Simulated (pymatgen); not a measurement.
# CaTi₂O₄ seen with X-rays and with neutrons

CaTi₂O₄, trigonal, space group R3m (No. 160); a = 6.084 Å and c = 16.246 Å (computed by DFT). The two patterns below are simulations from the same structure, for Cu Kα radiation (1.5418 Å) and neutrons of 1.594 Å (without magnetic scattering). The axis Q = 4π sin θ/λ doesn’t depend on the wavelength, so lines of the same planes stand at the same place.

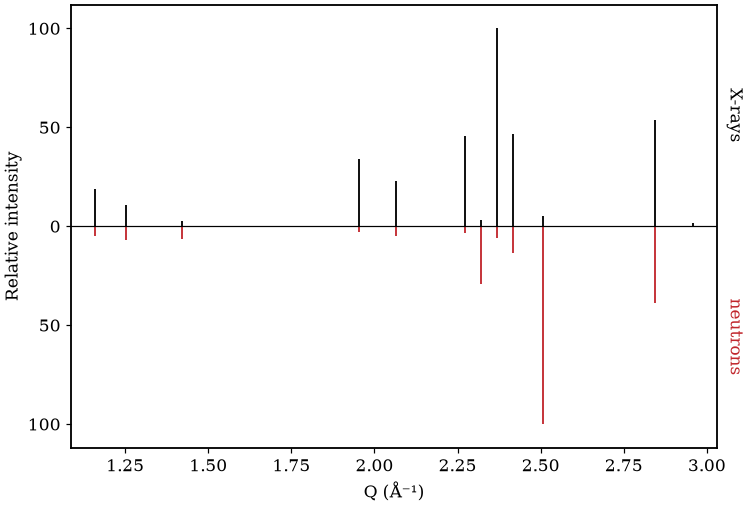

In the range that both cover, (113) (d = 2.652 Å) is the strongest line with X-rays and (202) (d = 2.506 Å) with neutrons. (202) goes from 5 % with X-rays to 100 % with neutrons. (113) goes from 100 % with X-rays to 6 % with neutrons. X-rays scatter from electrons, so Ti with 22 of them outweighs O with 8, and the atoms' scattering falls off towards high Q. Neutrons scatter from nuclei, without such a fall-off, and with scattering lengths that have nothing to do with the number of electrons: −3.4 fm for Ti, 4.7 fm for Ca and 5.8 fm for O. The negative sign of Ti means a phase opposite to that of the other nuclei. Both patterns are scaled to their strongest line in the range shown; lines under about 0.5 % are missing. Whether CaTi₂O₄ takes this structure at room conditions isn't tested here.

Wall times of the underlying runs (pymatgen, CaTi2O4), all on 1 thread of Arm Neoverse V2, shared host:

| run | wall time |
| --- | --- |
| X-ray powder pattern | 1.4 s |
| neutron powder pattern | 1.3 s |
